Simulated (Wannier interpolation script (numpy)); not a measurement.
# Berry curvature of Ni

Nickel (Ni), cubic, space group Fm3̄m (No. 225), with a = 3.524 Å. The curvature comes from a PBE run with spin–orbit coupling in Quantum ESPRESSO, interpolated by Wannier functions on 5 × 5 × 5 k-points. The map shows the z component of the Berry curvature of the filled states on the plane through Γ at right angles to [1 0 1], over one repeat of the reciprocal lattice. x, y and z run along the cube edges. The majority spins point along +z; turning them round would reverse the colours.

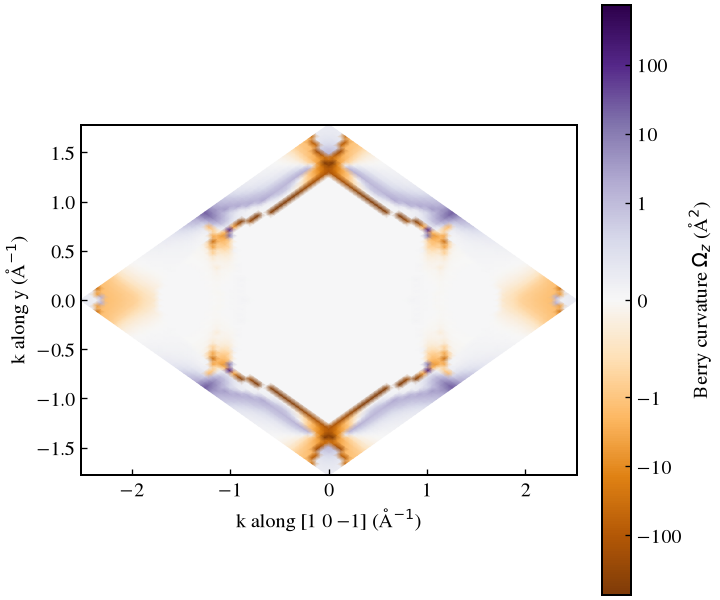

The curvature is very uneven: 0.9 % of the points hold half of its total size. Sampled on 61 × 61 points, the values run from −731 to 150 Å², and the colour scale is logarithmic away from zero. The points lie 0.051 Å⁻¹ apart; finer structure doesn't show, so thin lines can break up into dashes, and the extremes depend on the spacing. Large values arise where a filled and an empty band nearly touch. Sums over the zone, such as the Hall conductivity, therefore need dense meshes.

Values given without a source come from calculations.

Measured cost of this study's runs, whether or not they are used above (PBE, spin-orbit, Ni, 1 atom, cutoff 1006.8 eV), on shared hosts:

| program | run | k-mesh | hardware | wall time |
| --- | --- | --- | --- | --- |
| Quantum ESPRESSO's pw.x | SCF | 8×8×8 | 4 MPI ranks of Arm Neoverse V2 | 11 s |
| Quantum ESPRESSO's pw.x | states at fixed density | 5×5×5 | 4 MPI ranks of Arm Neoverse V2 | 21 s |
| Wannier interpolation script | sums over meshes up to 155×155×155 | 5×5×5 | 4 threads of Arm Neoverse V2 | 74 s |

Each time is that of one step. Some steps read the files of earlier runs, which need not all be listed here.
